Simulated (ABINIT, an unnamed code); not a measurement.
# Quasiparticle gap of Ca3BiN (Pm-3m) in ABINIT, part 2 of 3

Wanted: ground state, empty states, screening and self-energy for Ca3BiN (Pm-3m).

ABINIT 10.8.3; LDA and many-body steps on it, plane waves. Known limits of the many-body steps: not at the basis limit; exchange with frozen shells missing; screening runs away on this mesh; no spin-orbit coupling; coarse k mesh.

So far. Step 2 (Ground state): The gap is direct, at Γ.

## (3) Bands along the symmetry lines

Level of this step: DFT, LDA, plane waves, norm-conserving pseudopotentials (ABINIT).

The cheap functional maps the bands first; the places of the edges decide which points the dearer methods must see.

run.abi

```
acell 3*1.0 Angstrom
rprim 
  4.888400000000 0.000000000000 0.000000000000
  0.000000000000 4.888400000000 0.000000000000
  0.000000000000 0.000000000000 4.888400000000
ntypat 3
znucl 20 83 7
natom 5
typat 1 1 1 2 3
xred 
  0.000000000000 0.500000000000 0.500000000000
  0.500000000000 0.000000000000 0.500000000000
  0.500000000000 0.500000000000 0.000000000000
  0.000000000000 0.000000000000 0.000000000000
  0.500000000000 0.500000000000 0.500000000000
pp_dirpath "pseudos"
pseudos "Ca.upf, Bi.upf, N.upf"
ecut 36
iscf -2
irdden 1
kptopt 0
nkpt 50
kpt 
  0.00000000 0.00000000 0.00000000
  0.00000000 0.06250000 0.00000000
  0.00000000 0.12500000 0.00000000
  0.00000000 0.18750000 0.00000000
  0.00000000 0.25000000 0.00000000
  0.00000000 0.31250000 0.00000000
  0.00000000 0.37500000 0.00000000
  0.00000000 0.43750000 0.00000000
  0.00000000 0.50000000 0.00000000
  0.06250000 0.50000000 0.00000000
  0.12500000 0.50000000 0.00000000
  0.18750000 0.50000000 0.00000000
  0.25000000 0.50000000 0.00000000
  0.31250000 0.50000000 0.00000000
  0.37500000 0.50000000 0.00000000
  0.43750000 0.50000000 0.00000000
  0.50000000 0.50000000 0.00000000
  0.43750000 0.43750000 0.00000000
  0.37500000 0.37500000 0.00000000
  0.31250000 0.31250000 0.00000000
  0.25000000 0.25000000 0.00000000
  0.18750000 0.18750000 0.00000000
  0.12500000 0.12500000 0.00000000
  0.06250000 0.06250000 0.00000000
  0.00000000 0.00000000 0.00000000
  0.06250000 0.06250000 0.06250000
  0.12500000 0.12500000 0.12500000
  0.18750000 0.18750000 0.18750000
  0.25000000 0.25000000 0.25000000
  0.31250000 0.31250000 0.31250000
  0.37500000 0.37500000 0.37500000
  0.43750000 0.43750000 0.43750000
  0.50000000 0.50000000 0.50000000
  0.43750000 0.50000000 0.43750000
  0.37500000 0.50000000 0.37500000
  0.31250000 0.50000000 0.31250000
  0.25000000 0.50000000 0.25000000
  0.18750000 0.50000000 0.18750000
  0.12500000 0.50000000 0.12500000
  0.06250000 0.50000000 0.06250000
  0.00000000 0.50000000 0.00000000
  0.50000000 0.50000000 0.50000000
  0.50000000 0.50000000 0.43750000
  0.50000000 0.50000000 0.37500000
  0.50000000 0.50000000 0.31250000
  0.50000000 0.50000000 0.25000000
  0.50000000 0.50000000 0.18750000
  0.50000000 0.50000000 0.12500000
  0.50000000 0.50000000 0.06250000
  0.50000000 0.50000000 0.00000000
istwfk *1
nband 32
nbdbuf 2
tolwfr 1e-08
nstep 40
prtwf 0
prtvol 0
indata_prefix "in"
outdata_prefix "out"
tmpdata_prefix "tmp"
```

On the command line:

```
> OMP_NUM_THREADS=1 mpirun -n 4 abinit run.abi > log
```

Numbers of over 12 decimals in the logs are rounded to 6 here.

The log of the run:

```text
.Version 10.8.3 of ABINIT. v10.8.2 released Aug 2026.

 Symmetries : space group Pm -3 m (#221); Bravais cP (primitive cubic)
[... echo of the input left out ...]
== DATASET  1 ==================================================================
-   mpi_nproc: 4, omp_nthreads: 1 (-1 if OMP is not activated)

--- !DatasetInfo
iteration_state: {dtset: 1, }
dimensions: {natom: 5, nkpt: 50, mband: 32, nsppol: 1, nspinor: 1, nspden: 1, mpw: 8217, }
cutoff_energies: {ecut:  36.0, pawecutdg:  -1.0, }
electrons: {nelect:   5.00000000E+01, charge:   0.00000000E+00, occopt:   1.00000000E+00, tsmear:   1.00000000E-02, }

 Real(R)+Recip(G) space primitive vectors, cartesian coordinates (Bohr,Bohr^-1):
 R(1)=  9.2377372  0.0000000  0.0000000  G(1)=  0.1082516  0.0000000  0.0000000
 R(2)=  0.0000000  9.2377372  0.0000000  G(2)=  0.0000000  0.1082516  0.0000000
 R(3)=  0.0000000  0.0000000  9.2377372  G(3)=  0.0000000  0.0000000  0.1082516
 Unit cell volume ucvol=  7.8830959E+02 bohr^3
 Angles (23,13,12)=  9.00000000E+01  9.00000000E+01  9.00000000E+01 degrees

 getcut: wavevector=  0.0000  0.0000  0.0000  ngfft=  50  50  50
         ecut(hartree)=     36.000   => boxcut(ratio)=   2.00396

--- Pseudopotential description ------------------------------------------------
- Ca Generated using ONCVPSP code by D. R. Hamann
- 20.00000  10.00000  180309                  znucl, zion, pspdat
12 -1012 2 -1 1724                            pspcod,pspxc,lmax,lloc,mmax
     nproj     2     2     2
  pspatm : epsatm=   12.51424511
         --- l  ekb(1:nproj) -->
             0   10.026170    0.975458
             1    2.942990    0.445396
             2   -3.490458   -1.115963
 pspatm: atomic psp has been read  and splines computed

- Bi Generated using ONCVPSP code by D. R. Hamann
- 83.00000  15.00000  180309                  znucl, zion, pspdat
12 -1012 2 -1 1454                            pspcod,pspxc,lmax,lloc,mmax
     nproj     2     2     2
  pspatm : epsatm=   42.70767148
         --- l  ekb(1:nproj) -->
[...]
pspatm: atomic psp has been read  and splines computed

- N Generated using ONCVPSP code by D. R. Hamann
-  7.00000   5.00000  180309                  znucl, zion, pspdat
12 -1012 1 -1 1058                            pspcod,pspxc,lmax,lloc,mmax
     nproj     2     2     0
  pspatm : epsatm=    5.30777321
         --- l  ekb(1:nproj) -->
[...]
pspatm: atomic psp has been read  and splines computed

--------------------------------------------------------------------------------

================================================================================
 prteigrs : about to open file out_EIG
 Non-SCF case, kpt    1 (  0.00000  0.00000  0.00000), residuals and eigenvalues=
  3.66E-09  4.63E-09  9.38E-09  3.97E-09  5.39E-09  8.33E-09  1.85E-09  3.27E-09
  3.82E-09  7.20E-09  7.22E-09  4.31E-09  5.00E-09  6.10E-09  4.71E-09  5.25E-09
[...]
Non-SCF case, kpt   49 (  0.50000  0.50000  0.06250), residuals and eigenvalues=
[...]
3.3308E-01  3.6299E-01
 Non-SCF case, kpt   50 (  0.50000  0.50000  0.00000), residuals and eigenvalues=
[...]
-1.5322E-01  9.7149E-02  9.7149E-02  1.6285E-01  1.6285E-01  1.6597E-01
  1.6973E-01  2.9600E-01  3.1707E-01  3.1707E-01  3.2453E-01  3.2453E-01
  3.3202E-01  3.6307E-01

--- !ResultsGS
iteration_state: {dtset: 1, }
comment   : Summary of ground state results
lattice_vectors:
- [  9.2377372,   0.0000000,   0.0000000, ]
- [  0.0000000,   9.2377372,   0.0000000, ]
- [  0.0000000,   0.0000000,   9.2377372, ]
lattice_lengths: [   9.23774,    9.23774,    9.23774, ]
lattice_angles: [ 90.000,  90.000,  90.000, ] # degrees, (23, 13, 12)
lattice_volume:   7.8830959E+02
convergence: {deltae:  0.000E+00, res2:  0.000E+00, residm:  9.997E-09, diffor:  0.000E+00, }
etotal    :  -2.08522719E+02
entropy   :   0.00000000E+00
fermie    :   2.21229740E-01
cartesian_stress_tensor: null
pressure_GPa: null
xred      :
- [  0.0000E+00,   5.0000E-01,   5.0000E-01, Ca]
- [  5.0000E-01,   0.0000E+00,   5.0000E-01, Ca]
- [  5.0000E-01,   5.0000E-01,   0.0000E+00, Ca]
- [  0.0000E+00,   0.0000E+00,   0.0000E+00, Bi]
- [  5.0000E-01,   5.0000E-01,   5.0000E-01,  N]
cartesian_forces: null
force_length_stats: {min: null, max: null, mean: null, }

 Integrated electronic density in atomic spheres:
 ------------------------------------------------
 Atom  Sphere_radius  Integrated_density
[...]
================================================================================

 ----iterations are completed or convergence reached----

 Mean square residual over all n,k,spin=   65.206E-10; max=  99.966E-10
 reduced coordinates (array xred) for    5 atoms
[...]
0.000000000000      0.000000000000      0.000000000000
       0.500000000000      0.500000000000      0.500000000000

 cartesian coordinates (angstrom) at end:
    1      0.000000     2.444200     2.444200
    2      2.444200     0.000000     2.444200
    3      2.444200     2.444200     0.000000
    4      0.000000     0.000000     0.000000
    5      2.444200     2.444200     2.444200
 length scales=  1.889726125908  1.889726125908  1.889726125908 bohr
              =  1.000000000000  1.000000000000  1.000000000000 angstroms
 prteigrs : about to open file out_EIG
 Eigenvalues (hartree) for nkpt=  50  k points:
 kpt#   1, nband= 32, wtk=  1.00000, kpt=  0.0000  0.0000  0.0000 (reduced coord)
[...]
kpt#   2, nband= 32, wtk=  1.00000, kpt=  0.0000  0.0625  0.0000 (reduced coord)
[...]
kpt#   3, nband= 32, wtk=  1.00000, kpt=  0.0000  0.1250  0.0000 (reduced coord)
[...]
kpt#  49, nband= 32, wtk=  1.00000, kpt=  0.5000  0.5000  0.0625 (reduced coord)
[...]
kpt#  50, nband= 32, wtk=  1.00000, kpt=  0.5000  0.5000  0.0000 (reduced coord)
[...]
-0.55356   -0.19988   -0.15322    0.09715    0.09715    0.16285    0.16285    0.16597
   0.16973    0.29600    0.31707    0.31707    0.32453    0.32453    0.33202    0.36307

== END DATASET(S) ==============================================================
================================================================================

 -outvars: echo values of variables after computation  --------
            nband          32
             nkpt          50
          spgroup         221
 [... the other variables as echoed above ...]

 Calculation completed.
```

This step gave:

```
gap                        : 0.3369 eV
k of the valence top       : 0, 0, 0
k of the conduction bottom : 0, 0, 0
least direct gap           : 0.3369 eV
```

The gap is 0.337 eV, as in the run before at this level.

Electronic bands along the path, in eV, zero at the top of the highest filled band:

| point | band 22 | band 23 | band 24 | band 25 | band 26 | band 27 | band 28 | band 29 |
| --- | --- | --- | --- | --- | --- | --- | --- | --- |
| Γ | -1.51 | 0.00 | 0.00 | 0.00 | 0.34 | 0.34 | 0.87 | 1.43 |
| X | -1.27 | -1.27 | -1.27 | -1.27 | 1.40 | 1.92 | 1.93 | 2.75 |
| M | -1.59 | -1.59 | -1.50 | -1.40 | 2.03 | 2.61 | 2.61 | 2.81 |
| Γ | -1.51 | 0.00 | 0.00 | 0.00 | 0.34 | 0.34 | 0.87 | 1.43 |
| R | -2.78 | -2.04 | -2.04 | -2.04 | 1.93 | 1.93 | 1.93 | 3.16 |
| X | -1.27 | -1.27 | -1.27 | -1.27 | 1.40 | 1.92 | 1.93 | 2.75 |
| jump to R | -2.78 | -2.04 | -2.04 | -2.04 | 1.93 | 1.93 | 1.93 | 3.16 |
| M | -1.59 | -1.59 | -1.50 | -1.40 | 2.03 | 2.61 | 2.61 | 2.81 |

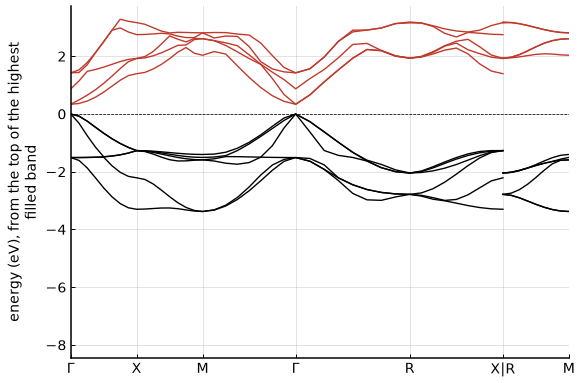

Electronic bands along the path; lines of filled and empty bands in two colours.

## (4) Empty states on the mesh, 2×2×2 mesh, 234 bands

The sums over transitions need many empty states on a uniform mesh; this step solves for them.

run.abi

```
acell 3*1.0 Angstrom
rprim 
  4.888400000000 0.000000000000 0.000000000000
  0.000000000000 4.888400000000 0.000000000000
  0.000000000000 0.000000000000 4.888400000000
ntypat 3
znucl 20 83 7
natom 5
typat 1 1 1 2 3
xred 
  0.000000000000 0.500000000000 0.500000000000
  0.500000000000 0.000000000000 0.500000000000
  0.500000000000 0.500000000000 0.000000000000
  0.000000000000 0.000000000000 0.000000000000
  0.500000000000 0.500000000000 0.500000000000
pp_dirpath "pseudos"
pseudos "Ca.upf, Bi.upf, N.upf"
ecut 36
ngkpt 2 2 2
nshiftk 1
shiftk 0 0 0
kptopt 1
chksymbreak 0
iscf -2
irdden 1
istwfk *1
nband 234
nbdbuf 20
tolwfr 1e-09
nstep 60
prtvol 0
indata_prefix "in"
outdata_prefix "out"
tmpdata_prefix "tmp"
```

The log of the run:

```text
.Version 10.8.3 of ABINIT. v10.8.2 released Aug 2026.

 Symmetries : space group Pm -3 m (#221); Bravais cP (primitive cubic)
[... echo of the input left out ...]
== DATASET  1 ==================================================================
-   mpi_nproc: 4, omp_nthreads: 1 (-1 if OMP is not activated)

--- !DatasetInfo
iteration_state: {dtset: 1, }
dimensions: {natom: 5, nkpt: 4, mband: 234, nsppol: 1, nspinor: 1, nspden: 1, mpw: 8217, }
cutoff_energies: {ecut:  36.0, pawecutdg:  -1.0, }
electrons: {nelect:   5.00000000E+01, charge:   0.00000000E+00, occopt:   1.00000000E+00, tsmear:   1.00000000E-02, }

 Real(R)+Recip(G) space primitive vectors, cartesian coordinates (Bohr,Bohr^-1):
 R(1)=  9.2377372  0.0000000  0.0000000  G(1)=  0.1082516  0.0000000  0.0000000
 R(2)=  0.0000000  9.2377372  0.0000000  G(2)=  0.0000000  0.1082516  0.0000000
 R(3)=  0.0000000  0.0000000  9.2377372  G(3)=  0.0000000  0.0000000  0.1082516
 Unit cell volume ucvol=  7.8830959E+02 bohr^3
 Angles (23,13,12)=  9.00000000E+01  9.00000000E+01  9.00000000E+01 degrees

 getcut: wavevector=  0.0000  0.0000  0.0000  ngfft=  50  50  50
         ecut(hartree)=     36.000   => boxcut(ratio)=   2.00396

--- Pseudopotential description ------------------------------------------------
- Ca Generated using ONCVPSP code by D. R. Hamann
- 20.00000  10.00000  180309                  znucl, zion, pspdat
12 -1012 2 -1 1724                            pspcod,pspxc,lmax,lloc,mmax
     nproj     2     2     2
  pspatm : epsatm=   12.51424511
         --- l  ekb(1:nproj) -->
             0   10.026170    0.975458
             1    2.942990    0.445396
             2   -3.490458   -1.115963
 pspatm: atomic psp has been read  and splines computed

- Bi Generated using ONCVPSP code by D. R. Hamann
- 83.00000  15.00000  180309                  znucl, zion, pspdat
12 -1012 2 -1 1454                            pspcod,pspxc,lmax,lloc,mmax
     nproj     2     2     2
  pspatm : epsatm=   42.70767148
         --- l  ekb(1:nproj) -->
[...]
pspatm: atomic psp has been read  and splines computed

- N Generated using ONCVPSP code by D. R. Hamann
-  7.00000   5.00000  180309                  znucl, zion, pspdat
12 -1012 1 -1 1058                            pspcod,pspxc,lmax,lloc,mmax
     nproj     2     2     0
  pspatm : epsatm=    5.30777321
         --- l  ekb(1:nproj) -->
[...]
pspatm: atomic psp has been read  and splines computed

--------------------------------------------------------------------------------

================================================================================
 prteigrs : about to open file out_EIG
 Non-SCF case, kpt    1 (  0.00000  0.00000  0.00000), residuals and eigenvalues=
  7.33E-10  1.07E-10  2.64E-10  7.71E-11  8.50E-11  9.25E-11  8.16E-11  8.63E-11
  2.77E-10  4.11E-10  5.83E-10  2.96E-10  3.47E-10  5.80E-10  2.83E-10  5.49E-10
  6.26E-10  9.19E-10  1.76E-10  1.82E-10  2.29E-10  2.72E-10  1.97E-10  2.10E-10
[...]
2.27E-05  3.14E-05
 -1.2547E+00 -1.2519E+00 -1.2519E+00 -5.8277E-01 -5.8277E-01 -5.8277E-01
 -5.8261E-01 -5.8261E-01 -5.7298E-01 -5.7298E-01 -5.7298E-01 -5.6742E-01
 -5.6742E-01 -5.6742E-01 -5.5682E-01 -5.5682E-01 -5.5682E-01 -2.2472E-01
[...]
2.8766E+00  2.8766E+00  2.8886E+00  2.8886E+00  2.8886E+00  2.9062E+00
  2.9062E+00  2.9062E+00  2.9335E+00  2.9347E+00  2.9590E+00  2.9599E+00
 prteigrs : prtvol=0 or 1, do not print more k-points.

--- !ResultsGS
iteration_state: {dtset: 1, }
comment   : Summary of ground state results
lattice_vectors:
- [  9.2377372,   0.0000000,   0.0000000, ]
- [  0.0000000,   9.2377372,   0.0000000, ]
- [  0.0000000,   0.0000000,   9.2377372, ]
lattice_lengths: [   9.23774,    9.23774,    9.23774, ]
lattice_angles: [ 90.000,  90.000,  90.000, ] # degrees, (23, 13, 12)
lattice_volume:   7.8830959E+02
convergence: {deltae:  0.000E+00, res2:  0.000E+00, residm:  9.947E-10, diffor:  0.000E+00, }
etotal    :  -2.08522719E+02
entropy   :   0.00000000E+00
fermie    :   2.21229740E-01
cartesian_stress_tensor: null
pressure_GPa: null
xred      :
- [  0.0000E+00,   5.0000E-01,   5.0000E-01, Ca]
- [  5.0000E-01,   0.0000E+00,   5.0000E-01, Ca]
- [  5.0000E-01,   5.0000E-01,   0.0000E+00, Ca]
- [  0.0000E+00,   0.0000E+00,   0.0000E+00, Bi]
- [  5.0000E-01,   5.0000E-01,   5.0000E-01,  N]
cartesian_forces: null
force_length_stats: {min: null, max: null, mean: null, }

 Integrated electronic density in atomic spheres:
 ------------------------------------------------
 Atom  Sphere_radius  Integrated_density
[...]
================================================================================

 ----iterations are completed or convergence reached----

 Mean square residual over all n,k,spin=   35.703E-11; max=  99.469E-11
 reduced coordinates (array xred) for    5 atoms
[...]
0.000000000000      0.000000000000      0.000000000000
       0.500000000000      0.500000000000      0.500000000000

 cartesian coordinates (angstrom) at end:
    1      0.000000     2.444200     2.444200
    2      2.444200     0.000000     2.444200
    3      2.444200     2.444200     0.000000
    4      0.000000     0.000000     0.000000
    5      2.444200     2.444200     2.444200
 length scales=  1.889726125908  1.889726125908  1.889726125908 bohr
              =  1.000000000000  1.000000000000  1.000000000000 angstroms
 prteigrs : about to open file out_EIG
 Eigenvalues (hartree) for nkpt=   4  k points:
 kpt#   1, nband=234, wtk=  0.12500, kpt=  0.0000  0.0000  0.0000 (reduced coord)
[...]
2.83838    2.83838    2.87471    2.87471    2.87472    2.87656    2.87656    2.87656
   2.88857    2.88857    2.88857    2.90618    2.90618    2.90619    2.93346    2.93474
   2.95899    2.95989
 prteigrs : prtvol=0 or 1, do not print more k-points.

== END DATASET(S) ==============================================================
================================================================================

 -outvars: echo values of variables after computation  --------
            nband         234
             nkpt           4
          spgroup         221
 [... the other variables as echoed above ...]

 Calculation completed.
```

This step gave:

```
gap                                                           : 0.3369 eV
k of the valence top                                          : 0, 0, 0
k of the conduction bottom                                    : 0, 0, 0
least direct gap                                              : 0.3369 eV
k points computed                                             : 4
lowest point of the top converged band, above the valence top : 67.3221 eV
```

On this mesh the gap is 0.337 eV.

## (5) Screening, 2×2×2 mesh, 214 bands, screening to 176.9 eV

The RPA dielectric matrix is built and inverted for each q.

This step: RPA screening on LDA, plane waves, norm-conserving pseudopotentials.

Edit run.abi of step 4 so:

```diff
@@ -23,10 +23,11 @@
 chksymbreak 0
-iscf -2
-irdden 1
 istwfk *1
-nband 234
-nbdbuf 20
-tolwfr 1e-09
-nstep 60
-prtvol 0
+occopt 1
+irdwfk 1
+optdriver 3
+nband 214
+ecuteps 6.5
+inclvkb 2
+awtr 1
+symchi 1
 indata_prefix "in"
```

The log of the run:

```text
.Version 10.8.3 of ABINIT. v10.8.2 released Aug 2026.

 Symmetries : space group Pm -3 m (#221); Bravais cP (primitive cubic)
[... echo of the input left out ...]
== DATASET  1 ==================================================================
-   mpi_nproc: 4, omp_nthreads: 1 (-1 if OMP is not activated)

--- !DatasetInfo
iteration_state: {dtset: 1, }
dimensions: {natom: 5, nkpt: 4, mband: 214, nsppol: 1, nspinor: 1, nspden: 1, mpw: 8217, }
cutoff_energies: {ecut:  36.0, pawecutdg:  -1.0, }
electrons: {nelect:   5.00000000E+01, charge:   0.00000000E+00, occopt:   1.00000000E+00, tsmear:   1.00000000E-02, }

 SCREENING: Calculation of the susceptibility and dielectric matrices

 Based on a program developped by R.W. Godby, V. Olevano, G. Onida, and L. Reining.
 Incorporated in ABINIT by V. Olevano, G.-M. Rignanese, and M. Torrent.
.Using double precision arithmetic ; gwpc =  8

[... cell and pseudopotentials left out ...]
--------------------------------------------------------------------------------

 ==== K-mesh for the wavefunctions ====
 Number of points in the irreducible wedge :     4
[... list of points left out ...]
 Together with 48 symmetry operations and time-reversal symmetry
 yields     8 points in the full Brillouin Zone.

 ==== Q-mesh for the screening function ====
 Number of points in the irreducible wedge :     4
[... list of points left out ...]
 Together with 48 symmetry operations and time-reversal symmetry
 yields     8 points in the full Brillouin Zone.

 setmesh: FFT mesh size selected  =    36x   36x   36
          total number of points  =        46656

 vcoul_init : cutoff-mode = AUXILIARY_FUNCTION
 q-points for optical limit:   1
     1)      0.000010    0.000020    0.000030

- screening: taking advantage of time-reversal symmetry
- Maximum band index for partially occupied states nbvw = 25
- Remaining bands to be divided among processors   nbcw = 189
- Number of bands treated by each node ~47

 Number of electrons calculated from density =   50.0000; Expected =   50.0000
 average of density, n =  0.063427
 r_s =    1.5555
 omega_plasma =   24.2936 [eV]

 calculating chi0 at frequencies [eV] :
  1    0.000000E+00    0.000000E+00
  2    0.000000E+00    2.429362E+01

--------------------------------------------------------------------------------
  q-point number  1        q = ( 0.000000, 0.000000, 0.000000) [r.l.u.]
--------------------------------------------------------------------------------
[... chi0 elements left out ...]
 For q-point:  0.000010 0.000020 0.000030
  dielectric constant = 310.3589
  dielectric constant without local fields = 366.9033

  Average fulfillment of the sum rule on Im[epsilon] for q-point    1 :     76.32  [%]
[... wings left out ...]
  q-point number  2        q = ( 0.500000, 0.000000, 0.000000) [r.l.u.]
--------------------------------------------------------------------------------
[... chi0 elements left out ...]
  Average fulfillment of the sum rule on Im[epsilon] for q-point    2 :     83.39  [%]

 [... 2 further q-points ...]
```

This step gave:

* ε∞ with local fields, on this mesh, along the program's q direction: 310.4
* the same without local fields: 366.9
* plasma frequency: 24.29 eV
* plane waves in the screening matrix: 619

Local fields lower ε∞ by 15 %. The value itself is an artefact of the mesh, where one narrow direct gap carries too much weight.

(Part 2 of 3 ends here.)

[Paths, hosts, dates, memory and timing lines, banners, echoed tables and standing remarks are left out of the program output.]

[Logs are printed without paths, hosts, clocks, repeated set-up lines and the standing remarks that a program may print on its own settings, such as how far it seeks lower states.]

[Runs of the session that timed out or met a known fault of the program may be left out.]

[Hosts, paths, dates, database ids (printed as entryN), source tags and the programs' standing remarks are cut or masked in the printed files.]

[G0W0 gaps are taken among the corrected bands and points alone; a level outside them can change the order at an edge.]

[Where the unnamed code stands beside ABINIT at settings called matched, ABINIT's density can come from a denser mesh and the files from another edition; pairs whose starting gaps differed by over 0.03 eV were left out, so agreement reads better than it is.]
